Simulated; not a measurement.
**Dielectric function and optical constants of BaTe**

Aim: the dielectric function of BaTe, and the optical constants that follow from it. The cell comes from an older database entry, whose edges can differ from later determinations, mostly by under a per cent.

Program: an electronic-structure code. Level of theory: DFT, PBE, plane-wave PAW, default files, scalar-relativistic, independent-particle optical response without local fields. Results are calculated unless marked as measured.

The database entry behind the starting cell differs from later determinations by our own check (about 2.5 % short), so it need not match the best structure at ambient conditions.

## 1. Set-up

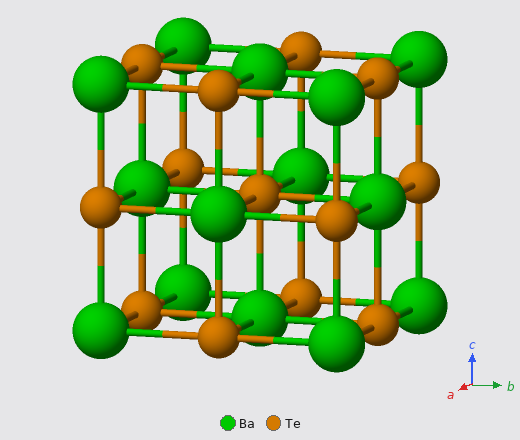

Start, viewed slightly off an axis; barium green, tellurium orange. This picture shows the conventional cell, with its axes. Some periodic images of atoms are drawn too.

## 2. Ground state and bands

First the ground state: is it a metal or has it a gap?

This step: DFT, PBE, plane-wave PAW, default files, scalar-relativistic, ground state.

input.yaml

```yaml
crystal:
  lattice:
    - [0.0, 3.41, 3.41]
    - [3.41, 0.0, 3.41]
    - [3.41, 3.41, 0.0]
  atoms:
    - { symbol: Ba, position: [0.0, 0.0, 0.0] }
    - { symbol: Te, position: [0.5, 0.5, 0.5] }
kpoints:
  mp_grid: { grid: [6, 6, 6] }
  band_path:
    path:
      - [[0.0, 0.0, 0.0], [0.5, 0.0, 0.5], [0.5, 0.25, 0.75], [0.375, 0.375, 0.75], [0.0, 0.0, 0.0], [0.5, 0.5, 0.5], [0.625, 0.25, 0.625], [0.5, 0.25, 0.75], [0.5, 0.5, 0.5], [0.375, 0.375, 0.75]]
      - [[0.625, 0.25, 0.625], [0.5, 0.0, 0.5]]
    npoints: 6
scf:
  occupations: { method: fermi_dirac, width: 0.05 }
  n_extra_bands: 6
hamiltonian:
  xc: pbe
  pseudopotentials: { kind: paw }
output:
  forces: true
  stress: true
  populations: true
  write_bands: true
  write_density: true
  write_potential: true
  elf: true
  volumetric_format: npy
```

Started as:

```
$ dft run input.yaml --threads 4 --pin off --max-ram 8192MiB --backend cpu --events-out ev --progress --plain --runs-dir out
```

Numbers of over 12 decimals in the logs are rounded to 6 here.

The log of the run:

```text
scf.n_extra_bands = 6 over 13 filled bands (N_el = 26.0): the run solves 19 bands
Engine: dft, x86_64-unknown-linux-gnu
Pseudopotentials: kind: paw
Pseudopotential: Ba, paw, valence charge 10, recommended cutoff 420 eV (normal), Ba.paw
Pseudopotential: Te, paw, valence charge 16, recommended cutoff 420 eV (normal), Te.paw
Functional definition: PBE
  parameter kappa = 0.804
  parameter beta = 0.066725
  exchange = pbe_x(kappa = kappa, mu = beta*pi^2/3)
  correlation = pbe_c(beta = beta)
Crystal: 2 atoms, lattice volume = 79.304 Å³
Basis set: ecut = 420 eV, 1471 PW (Γ), exchange–correlation on 72×72×72 points (8 copies of the dense FFT grid, shifted against one another)
Bands: 19, of which v1, the nominal top of the filled ones, is band 13 counted from 1 (12 counted from 0)
Symmetry: 48 space group operations
Space group: Fm-3m (ITA 225), of the structure as read, at distance tolerance 4.3e-5 Å
k-points: 16 of 216
Non-local potential: Ba, projectors of the file, l = 0: 3, l = 1: 2, l = 2: 2, l = 3: 2
Non-local potential: Te, projectors of the file, l = 0: 2, l = 1: 2, l = 2: 2, l = 3: 2
PAW form: soft (Blöchl's): semilocal exchange-correlation on the pseudo side does not see the compensation charge
PAW one-centre angular grid: Ba, 194 points (default); XC on 64 Gauss nodes
PAW one-centre angular grid: Te, 590 points (default); XC on 64 Gauss nodes
Initial density: superposition of atomic densities (neutral atoms: chi_scale 0, normalization atom), corrected by the library's trained network
Initial wavefunctions: pseudopotential atomic-orbital guess
Functional: x = pbe(κ = 0.804, μ = 0.219515), c = pbe(β = 0.066725)
SCF iter   1: F=—  HF=-12933.042594 eV  |F-HF|=—  |Δ(HF+E_count)|=         —  Δρ=7.62e-4  dr2=1.18e-3  ethr=1.77e-3  ⟨swp⟩=10.4  Hψ=2072  notcnv=0  defer=2
preconditioner: auto → none  [insulator: Δε(μ)=1.403 eV  Ē_g=11.965 eV  σ=0.050 eV  W_gap=1.00  n_scr=14 (ndim 8)  ℏωp=15.6 eV  f_vac=0.005  D(μ)=0.00/eV (n_scr^D=0)  ε∞_Penn≈2.7]
SCF iter   2: F=—  HF=-12933.041831 eV  |F-HF|=—  |Δ(HF+E_count)|=   7.63e-4  Δρ=2.15e-4  dr2=3.26e-5  ethr=4.54e-6  ⟨swp⟩=2.2  Hψ=658  notcnv=0  defer=9
SCF iter   3: F=—  HF=-12933.041867 eV  |F-HF|=—  |Δ(HF+E_count)|=   3.64e-5  Δρ=8.96e-5  dr2=4.11e-6  ethr=1.25e-7  ⟨swp⟩=2.2  Hψ=427  notcnv=0  defer=9
SCF iter   4: F=—  HF=-12933.041879 eV  |F-HF|=—  |Δ(HF+E_count)|=   1.12e-5  Δρ=1.93e-5  dr2=1.34e-7  ethr=1.58e-8  ⟨swp⟩=2.0  Hψ=405  notcnv=0  defer=9
iter 5 did not close the SCF: its close was put off for the readings that it lacked (scf_convergence_deferred on its scf_iter line)
SCF iter   5: F=-12933.041879 eV  HF=-12933.041879 eV  |F-HF|=4.88e-9  |Δ(HF+E_count)|=   5.49e-7  Δρ=1.85e-6  dr2=1.97e-9  ethr=5.14e-10  ⟨swp⟩=2.0  Hψ=435  notcnv=0  defer=9
SCF iter   6: F=-12933.041879 eV  HF=-12933.041879 eV  |F-HF|=1.26e-10  |Δ(HF+E_count)|=   5.48e-9  Δρ=2.98e-7  dr2=2.53e-11  ethr=7.59e-12  ⟨swp⟩=11.0  Hψ=2241  notcnv=0
SCF 1 converged in 6 iterations: F = -12933.041879 eV  dr2 = 2.53e-11
  greatest PAW one-centre occupation: 0.998 electrons in one spin orbital (limit 2), on the Te atom at site 1 (counted from 0), in its partial waves of l = 2
NSCF: frozen V_eff on 62 k-points
SCF converged after 6 iterations
Free energy (F): -12933.041879 eV
Harris-Foulkes:  -12933.041879 eV  (|F-HF|=1.26e-10)
Internal energy: -12933.041879 eV  (E = F + TS)
E sigma→0 (E₀):  -12933.041879 eV
Entropy (-TS):   -0.000000 eV (-0.000 meV/atom)
Fermi energy:    7.947800 eV
--- Per-component energies (eV) ---
  E_band       = -311.754605
  E_kinetic    = 351.760864
  E_local      = -1764.003939  (includes V_loc(G=0)·N_el)
  E_nonlocal   = -252.606257
  E_hartree    = 1006.118541
  E_xc         = -294.194084
  E_vxc        = -242.209417  (∫ρ·V_xc dr)
  E_paw        = -9888.868720  (= ΣΔE_a)
  E_vpaw       = -416.932779  (= ΣTr[D̂ρ^β])
  E_aug_tail   = -0.000206  (compensation charges beyond the density's cutoff)
  E_ewald      = -2091.248078
  E_smearing   = -0.000000  (= −TS)
  E_closure    = 0.000000  (closes the sum)
  Σ components = -12933.041879   (vs F -12933.041879, Δ=0.00e0)
--- Forces (eV/Å), atoms counted from 1 ---
  atom   1  Ba    -0.00000000     0.00000000     0.00000000
  atom   2  Te     0.00000000    -0.00000000     0.00000000
  max |Σ_I F_I| component: 3.29e-29 eV/Å
--- Stress (GPa, compression-positive) ---
        3.814645      -0.000000      -0.000000
       -0.000000       3.814645      -0.000000
       -0.000000      -0.000000       3.814645
  P = ⅓ Tr σ = 3.8146 GPa (38.146 kbar)
--- Band table (eV; the first three rows and the last of 16) ---
  k-point 0: bands = [... 9 lower, -2.4259, 7.2320, 7.2320, 7.2320, 10.1957, 10.1957, 10.1957, 10.5461, ... 2 higher]
  k-point 1: bands = [... 9 lower, -2.1529, 6.3955, 6.8211, 6.8211, 10.2507, 10.5491, 10.5491, 11.6390, ... 2 higher]
  k-point 2: bands = [... 9 lower, -1.6692, 5.2963, 6.2406, 6.2406, 10.6808, 11.4708, 11.4708, 13.0208, ... 2 higher]
  k-point 15: bands = [... 9 lower, -1.9783, 6.0902, 6.2171, 6.5035, 9.7659, 11.8868, 12.2437, 12.9151, ... 2 higher]
--- Löwdin populations: 2 sites ---
  site symbol       q [e]
     0     Ba      8.4446
     1     Te     17.2603
  spilling = 0.011350 (of n_electrons = 26.000000)
```

The job ended after 0.95 s (4 threads of Intel Xeon Platinum 8488C (Sapphire Rapids), shared host; peak memory 0.44 GiB; 2.9 s of CPU time).

Reading the cycles: dr2 is the Hartree energy of the density residual (eV), the measure of convergence; HF is the Harris–Foulkes estimate of the energy, which meets the free energy F at convergence.

Numbers from this step:

| Property | Result |
| --- | --- |
| free energy | -12933.0419 eV |
| Fermi energy | 7.948 eV |
| gap by band count | 1.428 eV |
| electrons | 26 |
| symmetry operations | 48 |
| pressure | 3.815 GPa |
| volume | 79.30 Å³ |
| gap on the path | 1.428 eV |
| least direct gap on the path | 1.769 eV |

There is a gap, 1.43 eV on the path, so no carriers' term is needed. The cell is left with a pressure of 3.8 GPa, as it stands unrelaxed at this level.

The electronic bands at the labelled points (eV, zero at the Fermi level; v1 is the highest filled band, c1 the lowest empty one):

| point | v4 | v3 | v2 | v1 | c1 | c2 | c3 | c4 |
| --- | --- | --- | --- | --- | --- | --- | --- | --- |
| Γ | -10.37 | -0.72 | -0.72 | -0.72 | 2.25 | 2.25 | 2.25 | 2.60 |
| X | -10.15 | -1.78 | -1.06 | -1.06 | 0.71 | 3.94 | 4.38 | 5.35 |
| W | -9.85 | -2.08 | -1.63 | -1.63 | 2.83 | 2.83 | 4.42 | 4.80 |
| K | -9.87 | -2.03 | -1.73 | -1.51 | 1.84 | 4.46 | 4.66 | 4.82 |
| Γ | -10.37 | -0.72 | -0.72 | -0.72 | 2.25 | 2.25 | 2.25 | 2.60 |
| L | -9.39 | -3.09 | -1.94 | -1.94 | 3.52 | 4.32 | 4.43 | 4.43 |
| U | -9.87 | -2.03 | -1.73 | -1.51 | 1.84 | 4.46 | 4.66 | 4.82 |
| W | -9.85 | -2.08 | -1.63 | -1.63 | 2.83 | 2.83 | 4.42 | 4.80 |
| L | -9.39 | -3.09 | -1.94 | -1.94 | 3.52 | 4.32 | 4.43 | 4.43 |
| K | -9.87 | -2.03 | -1.73 | -1.51 | 1.84 | 4.46 | 4.66 | 4.82 |
| jump to U | -9.87 | -2.03 | -1.73 | -1.51 | 1.84 | 4.46 | 4.66 | 4.82 |
| X | -10.15 | -1.78 | -1.06 | -1.06 | 0.71 | 3.94 | 4.38 | 5.35 |

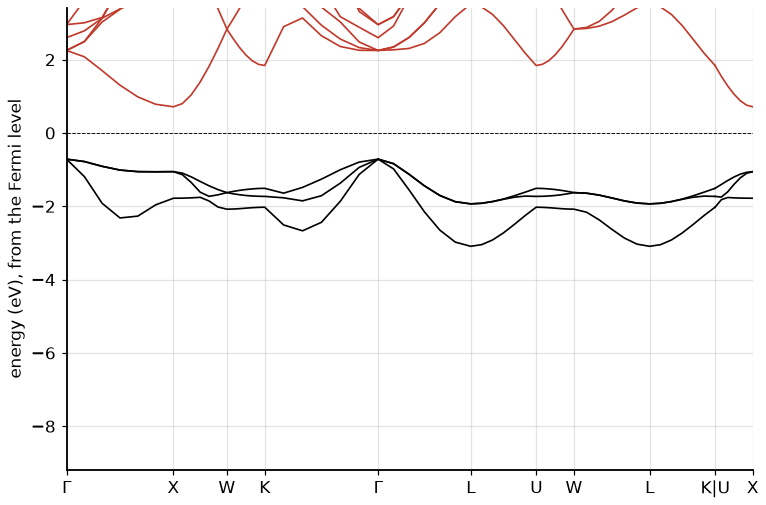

Electronic bands along the path; lines of filled and empty bands in two colours.

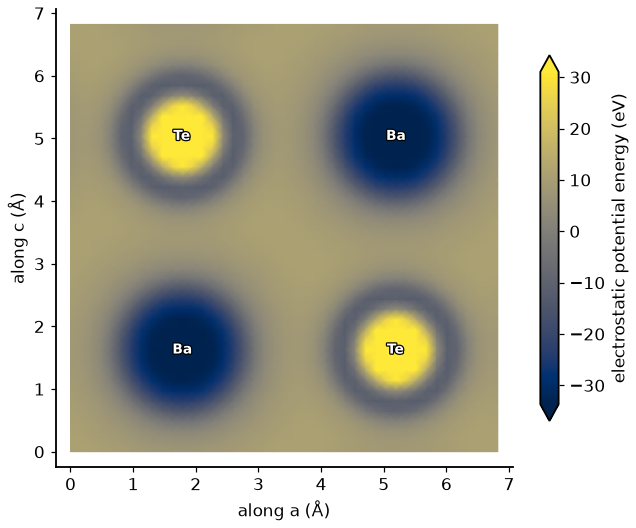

Electrostatic potential energy in the ac plane of the conventional cell at fractional y = 0.000, with atoms of Ba and Te within 0.2 Å of it. With pseudopotentials it is smooth inside the atoms' cores, unlike the true potential. The map starts off the cell's origin, so that atoms lie inside it.

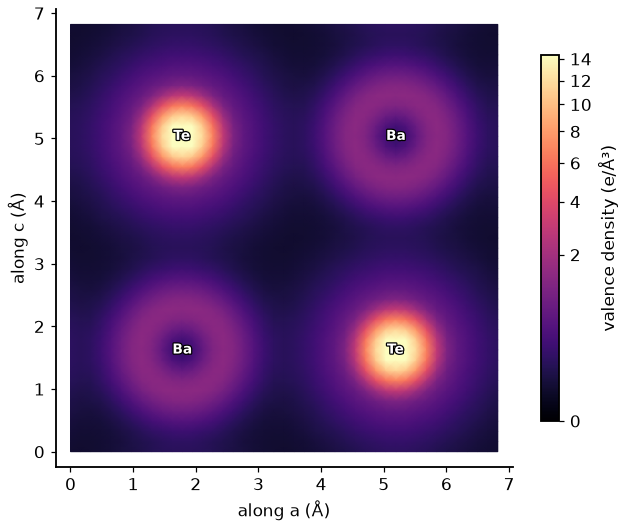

Valence density in the ac plane of the conventional cell at fractional y = 0.000, with atoms of Ba and Te within 0.2 Å of it. It is the smooth field of the valence electrons, not physical close to the nuclei. The map starts off the cell's origin, so that atoms lie inside it. The colour scale is stretched toward low values.

## 3. Spectrum

With the density converged, the vertical transitions are summed over the zone.

This step: DFT, PBE, plane-wave PAW, default files, scalar-relativistic, independent-particle optical response without local fields.

input.yaml, the sections that differ from step 2:

```yaml
kpoints:
  mp_grid: { grid: [6, 6, 6] }
scf:
  occupations: { method: fixed }
output:
  optics:
    e_range: [0, 22]
    de: 0.05
    sigma: 0.2
    nscf_kmesh: { grid: [10, 10, 10] }
    bands: { spectra_wanted_up_to: 22 }
# crystal, hamiltonian: as in step 2
```

The log of the run:

```text
[...]
Crystal: 2 atoms, lattice volume = 79.304 Å³
Basis set: ecut = 420 eV, 1471 PW (Γ)
Bands: 17, of which v1, the nominal top of the filled ones, is band 13 counted from 1 (12 counted from 0)
Symmetry: 48 space group operations
[...]
k-points: 16 of 216
[...]
SCF iter   1: F=—  HF=-12933.042749 eV  |F-HF|=—  |Δ(HF+E_count)|=         —  Δρ=7.91e-4  dr2=1.28e-3  ethr=1.77e-3  ⟨swp⟩=6.1  Hψ=1341  notcnv=0  defer=23
[...]
SCF iter   7: F=-12933.041885 eV  HF=-12933.041885 eV  |F-HF|=0.00e0  |Δ(HF+E_count)|=  1.56e-10  Δρ=3.32e-8  dr2=8.45e-13  ethr=1.00e-12  ⟨swp⟩=6.4  Hψ=1415  notcnv=0
SCF 1 converged in 7 iterations: F = -12933.041885 eV  dr2 = 8.45e-13
[...]
NSCF: frozen V_eff on 47 k-points
[...]
output.optics: what the bands over the 57 summed would add to eps1, eps2 and the energy-loss function is held between a lower and an upper bound (7 Lanczos steps). eps1, eps2 and their loss function (loss_summed_bands) are given on every row as the summed bands alone make them. Along an axis, on a row where the two bounds hold the loss function to about 1 % of the greater of itself and 0.5 % of |1/eps|, its cell (loss_completed) is given, with the completed eps1 and eps2 that it is formed of (a cell that is left empty reads nan in the table and null in the record). The two bounds hold it so along every axis on all 441 rows up to 22.000 eV. [rest of the remark cut]
SCF converged after 7 iterations
Free energy (F): -12933.041885 eV
[...]
Internal energy: -12933.041885 eV  (E = F + TS)
E sigma→0 (E₀):  -12933.041885 eV
Fermi energy:    7.232026 eV
[...]
--- Band table (eV; the first three rows and the last of 16) ---
  k-point 0: bands = [... 9 lower, -2.4259, 7.2320, 7.2320, 7.2320, 10.1957, 10.1957, 10.1957, 10.5461]
  k-point 1: bands = [... 9 lower, -2.1529, 6.3955, 6.8211, 6.8211, 10.2507, 10.5491, 10.5491, 11.6390]
  k-point 2: bands = [... 9 lower, -1.6692, 5.2963, 6.2406, 6.2406, 10.6808, 11.4708, 11.4708, 13.0208]
  k-point 15: bands = [... 9 lower, -1.9783, 6.0902, 6.2171, 6.5035, 9.7659, 11.8868, 12.2437, 12.9151]
```

It took 8.5 s on 4 threads; peak memory 0.99 GiB; 31 s of CPU time.

Read-outs, printed or worked out from the files:

```
electronic dielectric constant ε∞, mean over x, y and z (by symmetry where fewer were run)                                                          : 6.991
absorption onset, first axis (α over 10⁴ cm⁻¹, or the direct gap if that lies higher)                                                               : 1.769 eV
main peak of Im epsilon, first axis                                                                                                                 : 5.159 eV
photocurrent from vertical transitions in a film 500 nm thick on a perfect mirror (two passes), AM1.5G, no front reflection, all carriers collected : 20.41 mA/cm²
least direct gap on the mesh                                                                                                                        : 1.769 eV
bands summed                                                                                                                                        : 57
spectra valid up to                                                                                                                                 : 27.72 eV
program's estimate of the k-sum error in Im epsilon                                                                                                 : 0.34 %
electrons in the f-sum                                                                                                                              : 21.39
```

The Im ε, any direction by photon energy; read off at these points:

| photon energy (eV) | Im ε, any direction |
| --- | --- |
| 1.0 | 0 |
| 2.0 | 2.45 |
| 3.0 | 4.51 |
| 4.0 | 6.91 |
| 5.0 | 9.21 |
| 5.2 | 9.35 |
| 6.0 | 8.31 |
| 7.0 | 4.96 |
| 8.0 | 1.85 |
| 9.0 | 1.53 |
| 10.0 | 0.649 |
| 11.0 | 0.938 |
| 11.2 | 1.46 |
| 12.0 | 0.765 |
| 13.0 | 0.854 |
| 14.0 | 1.05 |
| 15.0 | 1.19 |
| 16.0 | 1.52 |
| 17.0 | 2.48 |
| 17.2 | 2.59 |
| 18.0 | 2.02 |
| 19.0 | 0.462 |
| 20.0 | 0.780 |
| 21.0 | 0.533 |
| 22.0 | 0.183 |

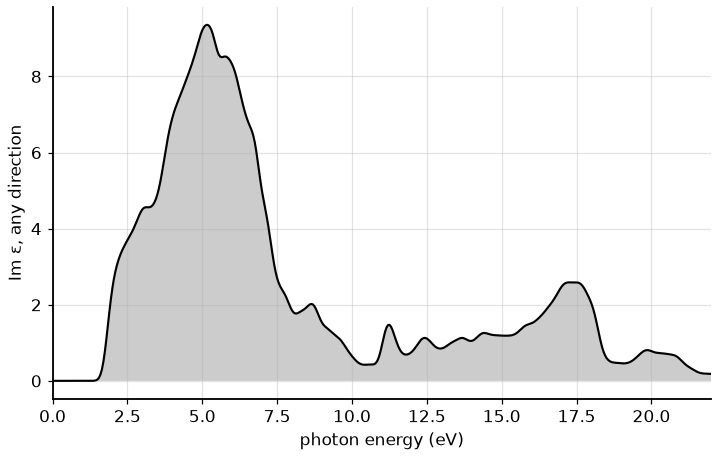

Im ε, any direction, plotted against photon energy.

Table of Re ε, any direction by photon energy:

| photon energy (eV) | Re ε, any direction |
| --- | --- |
| 0 | 6.99 |
| 2 | 9.65 |
| 4 | 7.34 |
| 6 | -0.140 |
| 8 | -1.56 |
| 10 | -0.425 |
| 12 | 0.831 |
| 14 | 1.02 |
| 16 | 1.20 |
| 18 | -1.05 |
| 20 | 0.00456 |
| 22 | 0.167 |

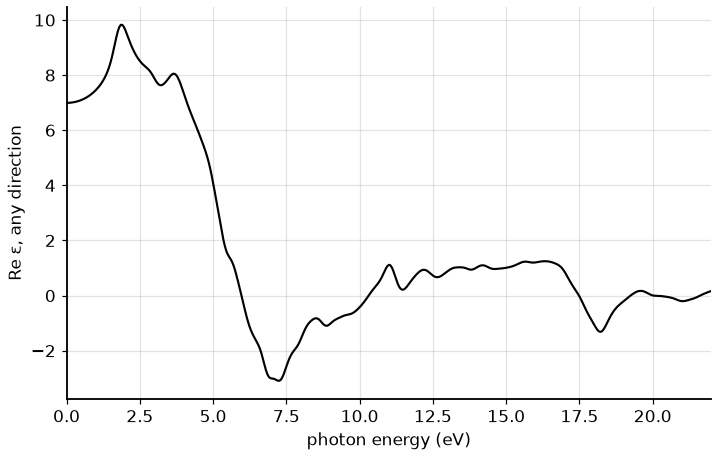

Re ε, any direction against photon energy.

Table of refractive index n and extinction k by photon energy:

| photon energy (eV) | n | k |
| --- | --- | --- |
| 0 | 2.64 | 0 |
| 2 | 3.13 | 0.391 |
| 4 | 2.95 | 1.17 |
| 6 | 2.02 | 2.06 |
| 8 | 0.655 | 1.41 |
| 10 | 0.419 | 0.775 |
| 12 | 0.990 | 0.387 |
| 14 | 1.12 | 0.472 |
| 16 | 1.25 | 0.605 |
| 18 | 0.783 | 1.29 |
| 20 | 0.626 | 0.623 |
| 22 | 0.455 | 0.201 |

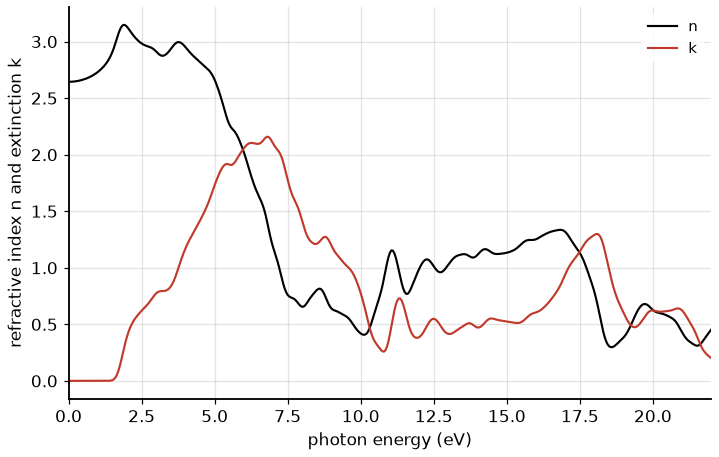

Refractive index n and extinction k against photon energy.

The loss function −Im 1/ε at q → 0, any direction has structure finer than the step of the table below, so its rows give means over 2 eV, whole bins alone (the curve runs from 0 to 22 eV). Peaks (eV: height): 10.3: 2.28, 11.6: 1.07, 19.2: 2.11, 21.6: 4.88.

Loss function −Im 1/ε at q → 0, any direction against energy loss; means over each step:

| energy loss (eV) | loss function −Im 1/ε at q → 0, any direction |
| --- | --- |
| 2 | 0.0234 |
| 4 | 0.0695 |
| 6 | 0.121 |
| 8 | 0.308 |
| 10 | 0.988 |
| 12 | 0.681 |
| 14 | 0.496 |
| 16 | 0.405 |
| 18 | 0.572 |
| 20 | 1.51 |

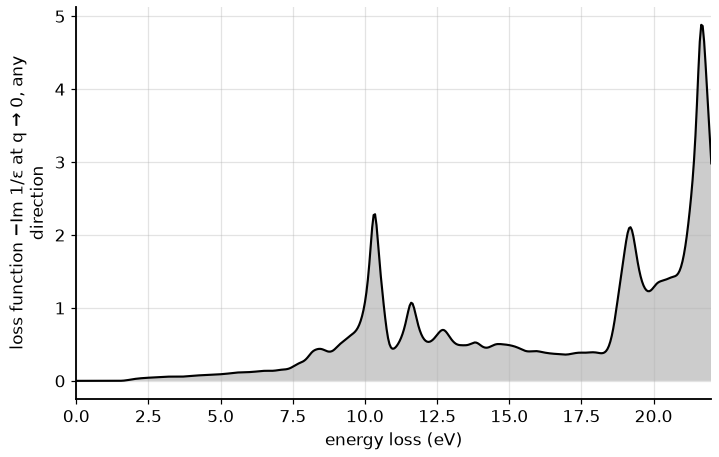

Loss function −Im 1/ε at q → 0, any direction against energy loss.

The reflectivity at normal incidence, any direction has structure finer than the step of the table below, so its rows give means over 1 eV, whole bins alone (the curve runs from 0 to 22 eV). Peaks (eV: height): 7.4: 52.3, 11.4: 13.1, 18.4: 54.4, 21.4: 34.2.

The reflectivity at normal incidence, any direction by photon energy; means over each step:

| photon energy (eV) | reflectivity at normal incidence, any direction (%) |
| --- | --- |
| 1 | 21.7 |
| 2 | 26.4 |
| 3 | 26.7 |
| 4 | 30.2 |
| 5 | 34.9 |
| 6 | 39.4 |
| 7 | 48.0 |
| 8 | 42.4 |
| 9 | 35.6 |
| 10 | 30.2 |
| 11 | 6.97 |
| 12 | 5.94 |
| 13 | 5.04 |
| 14 | 5.67 |
| 15 | 6.13 |
| 16 | 8.04 |
| 17 | 15.9 |
| 18 | 37.6 |
| 19 | 32.5 |
| 20 | 16.4 |
| 21 | 28.1 |

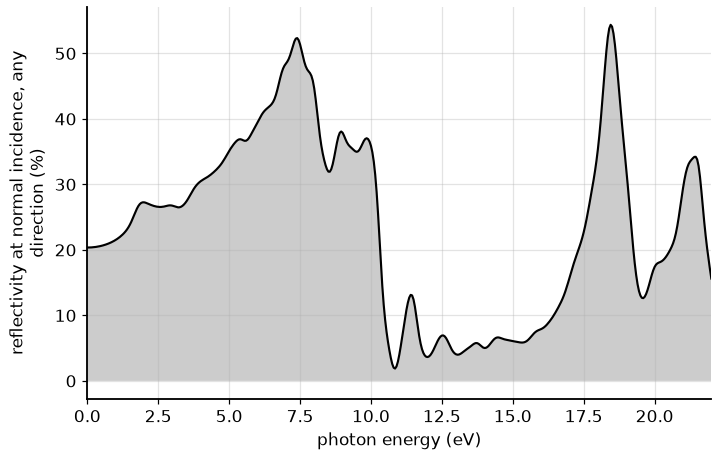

Reflectivity at normal incidence, any direction, plotted against photon energy.

At chosen wavelengths:

| wavelength (nm) | n | k | R (%) | 1/α |
| --- | --- | --- | --- | --- |
| 1064 | 2.77 | 0.000 | 22.0 | over 1 mm |
| 800 | 2.94 | 0.014 | 24.3 | 4.6 µm |
| 532 | 3.02 | 0.569 | 26.7 | 74 nm |
| 405 | 2.90 | 0.785 | 26.7 | 41 nm |
| 365 | 2.90 | 0.807 | 26.9 | 36 nm |
| 308 | 2.94 | 1.186 | 30.6 | 21 nm |
| 193 | 1.69 | 2.096 | 41.9 | 7.3 nm |

Rows near the edge hang on the gap, which this functional as a rule makes too small, and phonon-assisted absorption is left out.

The f-sum over the summed bands holds 21.4 of the cell's 26 electrons outside the frozen cores, 18 of which lie in bands more than 12 eV below the Fermi level, whose transitions come at higher energies. Up to 22 eV the strength has a mean oscillator energy of 6.7 eV, well above the main peak, so higher transitions carry much of it.

[end of part 1 of 2]

[Logs are printed without paths, hosts, clocks, repeated set-up lines and the standing remarks that a program may print on its own settings, such as how far it seeks lower states.]

[Hosts, paths, dates, database ids (printed as entryN), source tags and the programs' standing remarks are cut or masked in the printed files.]
